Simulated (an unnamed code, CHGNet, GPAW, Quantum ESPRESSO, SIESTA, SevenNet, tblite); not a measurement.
# P3N5 (Imm2) (96 atoms): other programs against plane waves

One geometry of P3N5 (Imm2) (96 atoms) is solved by several programs and methods. How far do their forces lie from a plane-wave PBE run?

Results are calculated, not measured.

## (1) The cell

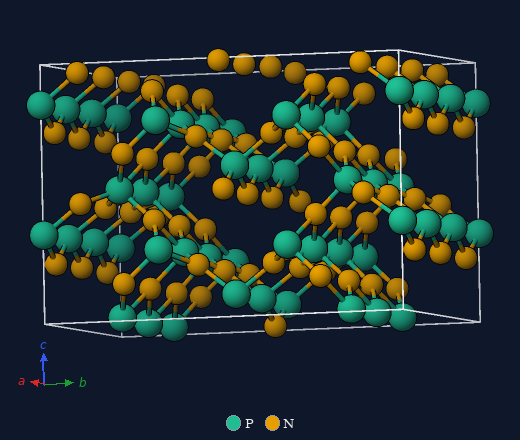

The cell (phosphorus teal, nitrogen orange). Bonds to atoms that aren't drawn are left out. Some periodic images of atoms are drawn too.

The cell holds 96 atoms (36 P and 60 N), with edges of 7.84, 12.87 and 8.80 Å. Recipe: P3N5, space group Imm2, structure from the Crystallography Open Database, 3 x 1 x 2 conventional cells; positions as listed. Then every atom was moved at random, 0.02 Å r.m.s. a Cartesian component. The density is 3.66 g/cm³.

## (2) The reference input

Quantum ESPRESSO 7.5: Kohn-Sham DFT, PBE, SSSP efficiency 1.3.0 pseudopotentials, plane waves. Its input, pw.in:

```
&control
  calculation = 'scf'
  pseudo_dir = './pseudo'
  outdir = './tmp'
  disk_io = 'none'
  tprnfor = .true.
  tstress = .true.
/
&system
  ibrav = 0
  nat = 96
  ntyp = 2
  ecutwfc = 60
  ecutrho = 480
  nosym = .true.
  occupations = 'smearing'
  smearing = 'fd'
  degauss = 0.003675
/
&electrons
  conv_thr = 4.8e-07
  electron_maxstep = 100
  mixing_beta = 0.2
  mixing_mode = 'local-TF'
  diagonalization = 'david'
/
ATOMIC_SPECIES
P 30.974 P.upf
N 14.007 N.upf
CELL_PARAMETERS angstrom
7.83930 0.00000 0.00000
0.00000 12.87210 0.00000
0.00000 0.00000 8.80060
ATOMIC_POSITIONS crystal
P 0.99881 0.32021 0.26868
P 0.00218 0.68041 0.26958
P 0.16772 0.81976 0.02129
P 0.16417 0.18182 0.01962
[... 90 atom lines left out ...]
N 0.83343 0.72904 0.89243
N 0.83163 0.27508 0.89143
K_POINTS gamma
```

```console
$ OMP_NUM_THREADS=1 mpirun -np 4 pw.x -in pw.in > output.txt
```

Elapsed: 3.7 min, on 4 MPI ranks of Arm Neoverse V2, shared host; peak memory 3.2 GiB; 15 min of CPU time.

It converged with an r.m.s. force component of 1.3 eV/Å and a pressure of 8.0 GPa.

Its highest filled and lowest empty levels lie 2.54 eV apart on its k-points.

## (3) The other programs

- CHGNet: machine-learned potential, published weights.
- GPAW 26.7.0: PAW with atomic orbitals (LCAO), plane waves or a real-space grid of spacing h.
- SIESTA 5.4.2: numerical atomic orbitals, whose automatically made sets are far from complete, with PseudoDojo norm-conserving potentials that we converted to its format (checked against plane waves on the same files for H, C, O, Si, Ge and Ca alone); labels give functional, basis size, energy shift and mesh cutoff.
- SevenNet: machine-learned potential, published weights.
- tblite 0.8.0: extended tight binding, driven from Python.

All use the same cell and atoms, and the electronic-structure runs the same k-mesh.

## (4) Side by side

Differences are against the reference: forces as r.m.s. over components, share as that over the reference's r.m.s. force, slope as the fitted ratio of a run's forces to the reference's.

```tsv
run	Δ force, r.m.s. (meV/Å)	share (%)	slope	Δ pressure (GPa)	Δ gap (eV)	cores	CPU time	memory (GiB)
reference	-	-	-	-	-	4	15 min	3.2
CHGNet r2SCAN potential	289	22.0	0.910	-9.92	-	1	-	-
GPAW PBE, LCAO dzp, h 0.18 Å	277	21.1	1.065	-	-0.0904	2	-	-
GPAW PBE, LCAO dzp, h 0.28 Å (coarse)	1638	125	0.920	-	-0.112	1	-	-
GPAW PBE, LCAO sz(dzp), h 0.18 Å (coarse)	1546	118	1.248	-	0.242	1	-	-
GPAW PBE, grid h 0.2 Å	105	8.02	1.016	-	0.0024	2	-	-
SIESTA PBE, DZP, shift 0.01 Ry, mesh 500 Ry	154	11.7	1.053	4.30	-0.193	4	-	-
SIESTA PBE, DZP, shift 0.04 Ry, mesh 500 Ry (coarse)	157	12.0	1.045	-11.5	-0.0796	2	-	-
SevenNet 0 potential	399	30.4	0.910	-1.29	-	1	-	-
SevenNet l3i5 potential	137	10.5	0.944	-2.66	-	1	-	-
tblite GFN1-xTB	745	56.8	0.713	9.98	-	1	-	-
tblite GFN2-xTB	626	47.7	0.735	-1.63	-	1	-	-
```

Rows marked coarse were listed beforehand as settings not expected to be converged; some can still land near the reference.

CPU time is summed over cores on shared hosts, so it is rough.

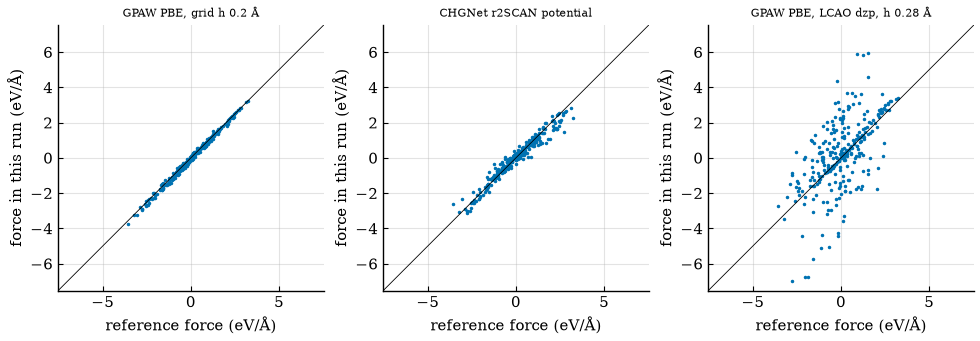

Force components against those of the reference; the line marks equality.

## (5) What came out

Forces lie from 8.0 % (GPAW PBE, grid h 0.2 Å) to 125 % (GPAW PBE, LCAO dzp, h 0.28 Å, coarse) of the reference's r.m.s. force of 1.3 eV/Å away from it. Other PBE runs on plane waves or a grid: GPAW PBE, grid h 0.2 Å 8.0 % of the r.m.s. force; potentials, cutoffs or grids differ between them, and this table alone doesn't tell which side is nearer the exact PBE result. The PBE runs in local orbitals, coarse settings apart, differ by 12 % (SIESTA PBE, DZP, shift 0.01 Ry, mesh 500 Ry) to 21 % (GPAW PBE, LCAO dzp, h 0.18 Å); basis, grid and potentials can all enter. Tight binding differs by 48 % (tblite GFN2-xTB) to 57 % (tblite GFN1-xTB); it is another model, with fitted parameters of its own, and the xTB methods hold dispersion.

Machine-learned potentials differ by 10 % (SevenNet l3i5 potential) to 30 % (SevenNet 0 potential); they were trained on other programs' data, some at another functional. Runs with settings chosen to be coarse differ by 12 % (SIESTA PBE, DZP, shift 0.04 Ry, mesh 500 Ry) to 125 % (GPAW PBE, LCAO dzp, h 0.28 Å), their programs' other errors included. From GPAW PBE, LCAO dzp, h 0.28 Å to the finer GPAW PBE, LCAO dzp, h 0.18 Å the share falls from 125 to 21 %. Pressures at PBE, coarse settings apart, lie +4.30 GPa from the reference's. Gaps at PBE, coarse settings apart, lie -0.19 to +0.00 eV from the reference's, on k-points that hold the band edges only if these fold onto them.

Caveats: Periodic xTB results under one method name differ between programs and library versions. The reference's pressure holds the uncorrected Pulay stress of its 60 Ry basis, so small pressure differences may be the reference's own error. Machine-learned potentials mimic data converged in k, so the reference's own k-point error enters their differences. The reference's stress is far from hydrostatic: its diagonal is 14.1, 7.7, 2.2 GPa, compression counted positive. The electronic-structure runs sample only Γ, in a cell whose shortest periodic width is 8 Å. The reference's pressure of 8.0 GPa reflects the volume that the recipe set, positions that aren't this level's minimum and the coarse k-sampling. Where levels are smeared, the DFT runs use Fermi–Dirac occupations at 580 K (0.05 eV), and energies are free energies. The atoms were displaced at random, and shares hang on the size of the forces that this gives. The reference's cutoffs and mesh weren't converged further here.

[Logs are printed without paths, hosts, clocks, repeated set-up lines and the standing remarks that a program may print on its own settings, such as how far it seeks lower states.]

[Hosts, paths, dates, database ids (printed as entryN), source tags and the programs' standing remarks are cut or masked in the printed files.]

[Cells were taken only where this reference lay near another plane-wave run.]
